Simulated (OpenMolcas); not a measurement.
# SiHF (SMILES F[SiH]): a chain of runs, part 3 of 3

OpenMolcas 26.06. Earlier steps stand in the parts before.

## (6) An energy scan at MC-PDFT[tPBE](2,2)/ANO-R1 (sfX2C) (run 5)

The input, step5.input:

```
* FHSi MC-PDFT
>>> EXPORT MOLCAS_PRINT=2
>>> COPY $CurrDir/step2.RasOrb $Project.RasOrb
>>> ForEach K in (1, 2, 3, 4, 5, 6, 7, 8, 9)
&gateway
coord
$CurrDir/point$K.xyz
basis
ANO-R1
group
NoSym
&seward
&rasscf
fileorb
$Project.RasOrb
spin
1
nactel
2 0 0
inactive
11
ras2
2
orblisting
Nothing
&mcpdft
ksdft
T:PBE
>>> EndDo
```

Command:

```console
$ export MOLCAS_MEM=1860
$ pymolcas step5.input > step5.log
```

Standard output:

```text
--- Start Module: gateway ---

                                              &GATEWAY

                       available to each process: 1.9 GB of memory, 1 thread

++    Symmetry information:
      ---------------------

                    Character Table for C1

                             E
                    a        1  x, y, xy, Rz, z, xz, Ry, yz, Rx, I
--

++    Basis set information:
      ----------------------

      Basis set label: F.ANO-R...3S2P1D.

      Electronic valence basis set:
      ------------------
      Associated Effective Charge   9.000000 au
      Associated Actual Charge      9.000000 au
      Nuclear Model: Finite nucleus - Gaussian distribution
        Gaussian exponent, Xi/bohr**(-2):  5.35469E+08

      Shell  nPrim  nBasis  Cartesian Spherical Contaminant
         s      13       3        X
         p       8       2        X
         d       4       1                 X

      Basis set label: SI.ANO-R...4S3P1D.

      Electronic valence basis set:
      ------------------
      Associated Effective Charge  14.000000 au
      Associated Actual Charge     14.000000 au
      Nuclear Model: Finite nucleus - Gaussian distribution
        Gaussian exponent, Xi/bohr**(-2):  4.34677E+08

      Shell  nPrim  nBasis  Cartesian Spherical Contaminant
         s      16       4        X
         p      11       3        X
         d       7       1                 X

      Basis set label: H.ANO-R...2S1P.

      Electronic valence basis set:
      ------------------
      Associated Effective Charge   1.000000 au
      Associated Actual Charge      1.000000 au
      Nuclear Model: Finite nucleus - Gaussian distribution
        Gaussian exponent, Xi/bohr**(-2):  2.12482E+09

      Shell  nPrim  nBasis  Cartesian Spherical Contaminant
         s       7       2        X
         p       4       1        X
--

++    Molecular structure info:
      -------------------------

                    ************************************************
                    **** Cartesian Coordinates / bohr, angstrom ****
                    ************************************************

     Center  Label                x              y              z                     x              y              z
        1      F1              -1.818935       0.160404      -0.991566             -0.962539       0.084882      -0.524714
        2      SI2              0.353001       1.189394       0.328434              0.186800       0.629400       0.173800
        3      H3               1.686392      -1.357957       0.784803              0.892400      -0.718600       0.415300

                    ***************************************
                    *    InterNuclear Distances / bohr    *
                    ***************************************

               1 F1            2 SI2           3 H3
    1 F1       0.000000
    2 SI2      2.741993        0.000000
    3 H3       4.212864        2.911220        0.000000

                    *******************************************
                    *    InterNuclear Distances / angstrom    *
                    *******************************************

               1 F1            2 SI2           3 H3
    1 F1       0.000000
    2 SI2      1.451000        0.000000
    3 H3       2.229352        1.540551        0.000000

                    **************************************
                    *    Valence Bond Angles / degree    *
                    **************************************
                          Atom centers                 Phi
                      1 F1       2 SI2      3 H3        96.31
--

            Nuclear Potential Energy             52.89727017 au

--- Stop Module: gateway /rc=_RC_ALL_IS_WELL_ ---

--- Start Module: seward ---

                                              &SEWARD

                       available to each process: 1.9 GB of memory, 1 thread

               SEWARD will generate:
                  Multipole Moment integrals up to order  2
                  Kinetic Energy integrals
                  Nuclear Attraction integrals (finite nuclei - Gaussian type)
                  One-Electron Hamiltonian integrals
                  Velocity integrals
                  Relativistic X2C integrals
                  Orbital angular momentum around ( -0.4789   0.7285  -0.1846 )
                  Velocity quadrupole around ( -0.4789   0.7285  -0.1846 )
                  Atomic mean-field integrals
                  Two-Electron Repulsion integrals

                   Integrals are discarded if absolute value <: 1.00E-14
                   Integral cutoff threshold is set to       <: 1.00E-16

            Nuclear Potential Energy             52.89727017 au

      Basis set specifications :
      Symmetry species         a
      Basis functions           37

--- Stop Module: seward /rc=_RC_ALL_IS_WELL_ ---
--- Module seward spent 1 second ---

--- Start Module: rasscf ---

                                              &RASSCF

                       available to each process: 1.9 GB of memory, 1 thread

      Header of the ONEINT file:
      --------------------------

      OrdInt status: non-squared

      Cartesian coordinates in angstrom:
      -----------------------------------------------------
      No.  Label        X            Y            Z
      -----------------------------------------------------
       1   F1        -0.96253900   0.08488200  -0.52471400
       2   SI2        0.18680000   0.62940000   0.17380000
       3   H3         0.89240000  -0.71860000   0.41530000
      -----------------------------------------------------
      Nuclear repulsion energy =   52.89727017

[... 77 lines left out ...]
      Convergence after 18 iterations
[... 12 lines left out ...]
      conf/sym  11     Coeff  Weight
[... 14 lines left out ...]
      RASSCF energy for state  1                   -389.67507326
[... 42 lines left out ...]
      Dipole Moment (debye):
[... 109 lines left out ...]
      Wave function energy weight                0.00
[... 216 lines left out ...]
      Nuclear repulsion energy =   48.19899520
[... 89 lines left out ...]
      printout of CI-coefficients larger than  0.05 for root  1
[... 9 lines left out ...]
      *                                                    Final results                                                     *
[... 19 lines left out ...]
::    RASSCF root number  1 Total energy:   -389.69912112
[... 83 lines left out ...]
      Spin density orbitals for root   1 are written to the SPDORB.1 file
[... 116 lines left out ...]
      Total MCPDFT energy for state   1                                  -390.39904160
[... 233 lines left out ...]
      Convergence after 12 iterations
[... 12 lines left out ...]
      conf/sym  11     Coeff  Weight
[... 14 lines left out ...]
      RASSCF energy for state  1                   -389.68970692
[... 42 lines left out ...]
      Dipole Moment (debye):
[... 107 lines left out ...]
      Wave function energy weight                0.00
[... 216 lines left out ...]
      Nuclear repulsion energy =   39.68435370
[... 89 lines left out ...]
      printout of CI-coefficients larger than  0.05 for root  1
[... 9 lines left out ...]
      *                                                    Final results                                                     *
[... 19 lines left out ...]
::    RASSCF root number  1 Total energy:   -389.65393875
[... 82 lines left out ...]
      Spin density orbitals for root   1 are written to the SPDORB.1 file
[... 116 lines left out ...]
      Total MCPDFT energy for state   1                                  -390.35317556
[... 233 lines left out ...]
      Convergence after 19 iterations
[... 12 lines left out ...]
      conf/sym  11     Coeff  Weight
[... 14 lines left out ...]
      RASSCF energy for state  1                   -389.60264497
[... 42 lines left out ...]
      Dipole Moment (debye):
[... 108 lines left out ...]
      Wave function energy weight                0.00
[... 216 lines left out ...]
      Nuclear repulsion energy =   30.58277462
[... 89 lines left out ...]
      printout of CI-coefficients larger than  0.05 for root  1
[... 9 lines left out ...]
      *                                                    Final results                                                     *
[... 19 lines left out ...]
::    RASSCF root number  1 Total energy:   -389.55712329
[... 83 lines left out ...]
      Spin density orbitals for root   1 are written to the SPDORB.1 file
[... 116 lines left out ...]
      Total MCPDFT energy for state   1                                  -390.24395901
[... 233 lines left out ...]
      Convergence after 21 iterations
[... 12 lines left out ...]
      conf/sym  11     Coeff  Weight
[... 14 lines left out ...]
      RASSCF energy for state  1                   -389.53391645
[... 42 lines left out ...]
      Dipole Moment (debye):
[... 108 lines left out ...]
      Wave function energy weight                0.00
[... 216 lines left out ...]
      Nuclear repulsion energy =   23.14520643
[... 89 lines left out ...]
      printout of CI-coefficients larger than  0.05 for root  1
[... 9 lines left out ...]
      *                                                    Final results                                                     *
[... 19 lines left out ...]
::    RASSCF root number  1 Total energy:   -389.52656520
[... 83 lines left out ...]
      Spin density orbitals for root   1 are written to the SPDORB.1 file
[... 116 lines left out ...]
      Total MCPDFT energy for state   1                                  -390.17553065
[... 233 lines left out ...]
      Convergence after 13 iterations
[... 12 lines left out ...]
      conf/sym  11     Coeff  Weight
[... 14 lines left out ...]
      RASSCF energy for state  1                   -389.52502659
[... 42 lines left out ...]
      Dipole Moment (debye):
[... 11 lines left out ...]
      LoProp population analysis for root number:  1
      -----------------------------------------------

++    LoProp analysis:
      ----------------

++    Static properties:
      ------------------

      LoProp Charges per center

                   F1       SI2      H3
      Nuclear      9.0000  14.0000   1.0000
      Electronic  -9.0008 -13.9195  -1.0797

      Total       -0.0008   0.0805  -0.0797
--

      Natural Bond Order analysis for root number:  1

++    Natural Bond Order analysis
      ---------------------------
      Based on LoProp computed density
      -------------------------------------------------------------------------------------
      Atom A       Atom B       Bond Order
        SI2          H3             0.794
      -------------------------------------------------------------------------------------
      NBO located      1.587 electrons involved in    1 bonds.
      NBO located      1.000 non-bonded electrons on atom F1
      NBO located      1.001 non-bonded electrons on atom F1
      NBO located      1.002 non-bonded electrons on atom SI2
      NBO located      0.999 non-bonded electrons on atom SI2
      NBO located      1.000 non-bonded electrons on atom SI2
      NBO located      1.000 non-bonded electrons on atom SI2
      NBO located      1.000 non-bonded electrons on atom SI2
      The remaining    3.775 electrons are to be considered as diffuse
--

--

      Average orbitals are written to the RASORB file
      Natural orbitals for root   1 are written to the RASORB.1 file
      Spin density orbitals for root   1 are written to the SPDORB.1 file

--- Stop Module: rasscf /rc=_RC_ALL_IS_WELL_ ---

--- Start Module: mcpdft ---

                                              &MCPDFT

                       available to each process: 1.9 GB of memory, 1 thread

 ###############################################################################
 ###    WARNING: Deprecation warning: KSDF should be replaced                ###
 ###    with FUNC keyword                                                    ###
 ###############################################################################

++    Wave function specifications:
      -----------------------------

      Number of closed shell electrons          22
      Number of electrons in active shells       2
      Max number of holes in RAS1 space          0
      Max nr of electrons in RAS3 space          0
      Number of inactive orbitals               11
      Number of active orbitals                  2
      Number of secondary orbitals              24
      Spin quantum number                      0.0
      State symmetry                             1
      Number of CSFs                             3
      Number of RASSCF root(s) available         1
--

++    Orbital specifications:
      -----------------------

      Symmetry species                           1
                                                 a
      Frozen orbitals                            0
      Inactive orbitals                         11
      Active orbitals                            2
      RAS1 orbitals                              0
      RAS2 orbitals                              2
      RAS3 orbitals                              0
      Secondary orbitals                        24
      Deleted orbitals                           0
      Number of basis functions                 37
--

++    MCPDFT specifications:
      ----------------------

      Cholesky decomposition                     Off
      Type of calculation                        MC-PDFT
      On-Top Functional                          T:PBE
      Exchange scaling factor                    1.00
      Correlation scaling factor                 1.00
      Wave function energy weight                0.00
--

      Numerical integration parameters
      --------------------------------
      Radial quadrature type:                         MHL
      Size of radial grid:                            75
      Lebedev angular grid:                           29
      Angular grid pruned with the crowding factor:  3.00E+00
                                 and fading factor:  6.00E+00
      Screening threshold for integral computation:   1.00E-11
      Radial quadrature accuracy:                     1.00E-25
      Maximum batch size:                             128
      AO values are stored on disk

++    DFT functional specifications:
      ------------------------------
      Using Libxc version: 6.2.2
      Please cite the following reference:
      S. Lehtola, C. Steigemann, M. J.T. Oliveira, and M. A.L. Marques.,  SoftwareX 7, 1–5 (2018) doi:10.1016/j.softx.2017.11.002

      * Perdew, Burke & Ernzerhof
        - J. P. Perdew, K. Burke, and M. Ernzerhof.,  Phys. Rev. Lett. 77, 3865 (1996) doi:10.1103/PhysRevLett.77.3865
        - J. P. Perdew, K. Burke, and M. Ernzerhof.,  Phys. Rev. Lett. 78, 1396 (1997) doi:10.1103/PhysRevLett.78.1396
      * Perdew, Burke & Ernzerhof
        - J. P. Perdew, K. Burke, and M. Ernzerhof.,  Phys. Rev. Lett. 77, 3865 (1996) doi:10.1103/PhysRevLett.77.3865
        - J. P. Perdew, K. Burke, and M. Ernzerhof.,  Phys. Rev. Lett. 78, 1396 (1997) doi:10.1103/PhysRevLett.78.1396
--
   File JOBOLD not found -- use JOBIPH.
      The MO-coefficients are taken from the file:
      JOBIPH
 Reference MC-SCF energies taken from JOBIPH

++    MC-PDFT RESULTS, STATE 0001
      ---------------------------

      MCSCF reference energy                                             -389.52502659

      Integrated total density:                                                 24.000
      Integrated alpha density before functional transformation:                12.000
      Integrated  beta density before functional transformation:                12.000
      Integrated alpha density  after functional transformation:                12.996
      Integrated  beta density  after functional transformation:                11.004
      Integrated alpha tau     before functional transformation:                 0.000
      Integrated  beta tau     before functional transformation:                 0.000
      Integrated alpha tau      after functional transformation:                 0.000
      Integrated  beta tau      after functional transformation:                 0.000
      NOTE:
      Densities after transformation are intermediate quantities
      and should not be interpreted as real spin densities

      Exchange energy scaling factor                                          1.000000
      Correlation energy scaling factor                                       1.000000

      Integrated alpha exchange energy                                      -15.892384
      Integrated beta  exchange energy                                      -14.743782
      Integrated  correlation   energy                                       -0.817075

      Nuclear Repulsion energy                                             19.50334666
      CASSCF contribution energy                                         -358.71797180
      On-top energy                                                       -31.45324057

      Total MCPDFT energy for state   1                                  -390.17121237
--

::    MCPDFT root number  1 Total energy:   -390.17121237

--- Stop Module: mcpdft /rc=_RC_ALL_IS_WELL_ ---

>>> END FOREACH

.##################.
.# Happy landing! #.
.##################.

    Timing: Wall=19.05 User=14.76 System=4.13
```

It took 20 s on 1 thread of Intel Xeon 6975P-C (Granite Rapids), shared host; peak memory 0.41 GiB.

The scan, from its lowest point:

| Si2–F1 (Å) | energy (kJ/mol) |
| --- | --- |
| 1.451 | 65.2 |
| 1.612 | 0.0 |
| 1.773 | 24.3 |
| 2.015 | 120.4 |
| 2.338 | 260.6 |
| 2.741 | 407.2 |
| 3.224 | 533.1 |
| 3.869 | 586.8 |
| 4.837 | 598.2 |

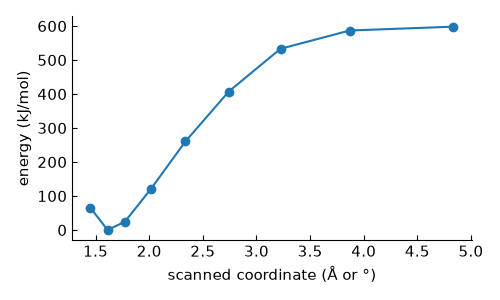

Energy along the scan.

## (7) Outcome

What follows sums up all 3 parts.

| quantity | value |
| --- | --- |
| run 1, HF/ANO-R0: total energy | -389.38174 Eh |
| run 1, HF/ANO-R0: dipole moment | 1.57 D |
| run 1, HF/ANO-R0: HOMO energy | -9.42 eV |
| run 1, HF/ANO-R0: LUMO energy | 0.60 eV |
| run 1, HF/ANO-R0: HOMO–LUMO gap | 10.02 eV |
| run 2, CASSCF(2,2)/ANO-R1: total energy | -389.69912 Eh |
| run 2, CASSCF(2,2)/ANO-R1: dipole moment (CASSCF density) | 1.24 D |
| run 3, CASPT2(2,2)/ANO-R1: lowest energy of the scan | -389.95128 Eh |
| run 4, SC-NEVPT2(2,2)/ANO-R1: lowest energy of the scan | -389.95177 Eh |
| run 5, MC-PDFT[tPBE](2,2)/ANO-R1: lowest energy of the scan | -390.39904 Eh |
